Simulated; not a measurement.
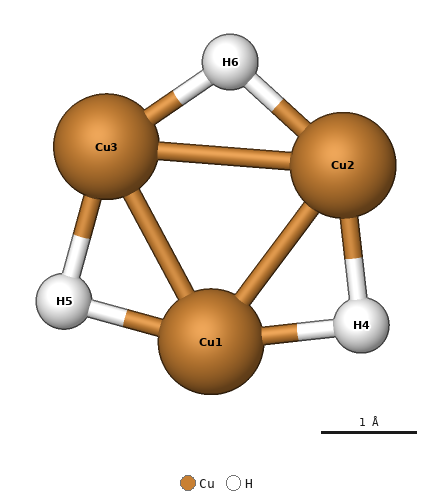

Figure 1. The structure (ball-and-stick view, seen at a tilt; atoms are numbered from 1 in the order of the input). Sticks mark near contacts. Bond lengths as drawn: Cu–Cu 2.33 to 2.51 Å and Cu–H 1.60 to 1.71 Å.

## Single-point calculation, with input and output: Cu3H3

The run: single-point calculation of Cu3H3, multiplicity 3. Method and program: UKS PBE-D4/def2-TZVP.

The geometry comes from this level: r2SCAN-D4/def2-SVP.

**Input file**
```yaml
crystal:
  periodic: [false, false, false]
  atoms:
    - {symbol: Cu, position_ang: [1.253992, 0.066760, -0.041667]}
    - {symbol: Cu, position_ang: [-0.805653, 1.075502, -0.567260]}
    - {symbol: Cu, position_ang: [-0.634239, -1.141611, 0.602808]}
    - {symbol: H, position_ang: [0.846857, 1.439601, -0.763662]}
    - {symbol: H, position_ang: [1.057007, -1.347013, 0.706549]}
    - {symbol: H, position_ang: [-1.717964, -0.093240, 0.063232]}
basis:
  gaussian: {orbitals: def2-TZVP, initial_orbitals: start.molden}
magnetization: {spin_polarized: true, initial_magnetization: 2}
hamiltonian: {xc: pbe, dispersion: d4}
scf: {omitted_lower_state_checks: [starts]}
output: {orbitals: {seedname: orbitals}}
```

Machine: 4 threads of Arm Neoverse V2, 23 GiB of memory available, shared host.

Run as:
```bash
dft run in.yaml --threads 4 --pin off --events-out ev --progress --plain --max-ram 3916MiB
```

**Output**
```
Functional definition: PBE
  name "PBE"
  cite "Perdew, Burke & Ernzerhof, Phys. Rev. Lett. 77, 3865 (1996) doi:10.1103/PhysRevLett.77.3865"
  parent pbe
  parameter kappa = 0.804
  parameter beta = 0.06672455060314922
  exchange = pbe_x(kappa = kappa, mu = beta*pi^2/3)
  correlation = pbe_c(beta = beta)
these checks for a lower state are left out or cut short: starts
1491 factors; their error is unknown
mean field evaluation 1: about -133950.0417 eV, gradient 9.1e0 eV
mean field evaluation 2: about -133950.4297 eV, gradient 8.7e-1 eV
mean field evaluation 4: about -133950.4764 eV, gradient 4.8e-2 eV
mean field evaluation 8: about -133950.3921 eV, gradient 1.3e-5 eV
mean field -133950.39207702 eV, -4922.5861139937 hartree, gradient 1.4e-5 eV, S^2 2.003682; 0 other end points of the search recorded, 0 dependent functions left out
reference -133950.39213099 eV, -4922.5861159772 hartree; 46, 44 occupied and 107, 109 virtual orbitals, 1491 factors
Total energy: -133950.55211531 eV, -4922.5919952924 hartree
Checks for a lower state left out: starts
```

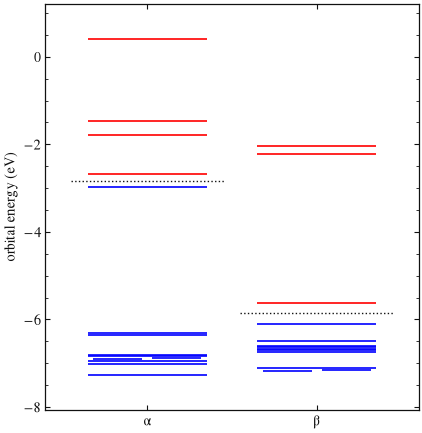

Figure 2. Orbital energies near the frontier for α and β spins; the dotted line parts filled from empty levels, and levels within 0.02 eV of each other stand side by side. α: highest filled −2.97 eV, lowest empty −2.68 eV, 0.29 eV apart; β: highest filled −6.09 eV, lowest empty −5.63 eV, 0.46 eV apart.

**Results in brief**

- outcome: converged
- total energy: −133950.5521 eV
- mean-field energy: −133950.3921 eV
- dispersion energy: −0.1600 eV
- ⟨S²⟩: 2.004
- SCF solution under orbital rotations: stable
- HOMO (either spin): −2.97 eV
- LUMO (either spin): −5.63 eV
- wall time: 3.6 s (CPU time 14 s)
- peak memory: 0.36 GiB
